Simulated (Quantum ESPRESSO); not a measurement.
# Counting the atoms in a cell of Mo₃Os

Mo₃Os in the cubic space group Pm3̄n; a = 4.914 Å. Cell and atoms were relaxed with LDA in Quantum ESPRESSO.

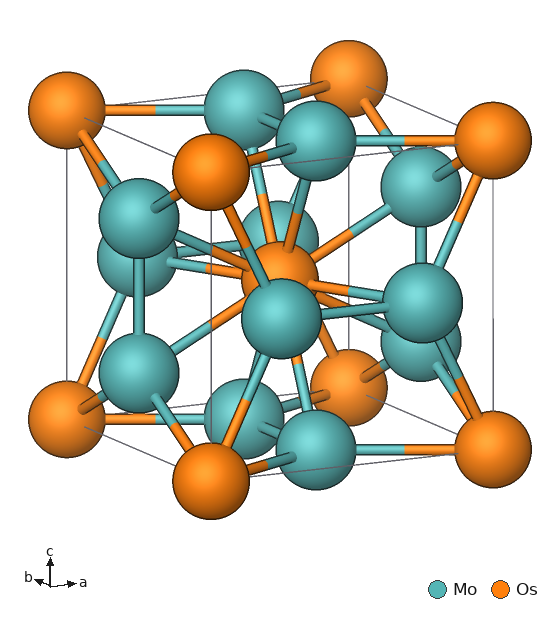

An atom on a face belongs half to this cell, one on an edge a quarter and one at a corner an eighth, since the neighbouring cells share it. That gives:

| element | place | drawn | share of each | atoms |
| --- | --- | --- | --- | --- |
| Mo | on a face | 12 | 1/2 | 6 |
| Os | at a corner | 8 | 1/8 | 1 |
| Os | inside | 1 | 1 | 1 |

So the cell holds 6 Mo and 2 Os, which is two formula units of Mo₃Os.

Its volume is 118.66 Å³ and the atoms in it weigh 956.16 u, so the density is 956.16 × 1.6605 / 118.66 = 13.38 g/cm³.

The relaxed cell's volume is 3.2 % smaller than the measured one.

Run time: 1.9 min on 8 MPI ranks of Arm Neoverse V1, shared host (Quantum ESPRESSO's pw.x, cell relaxation, LDA, Mo3Os, 8 atoms, k-mesh 7×7×7, cutoff 544.2 eV).

[This study's Quantum ESPRESSO runs used version 7.5.]
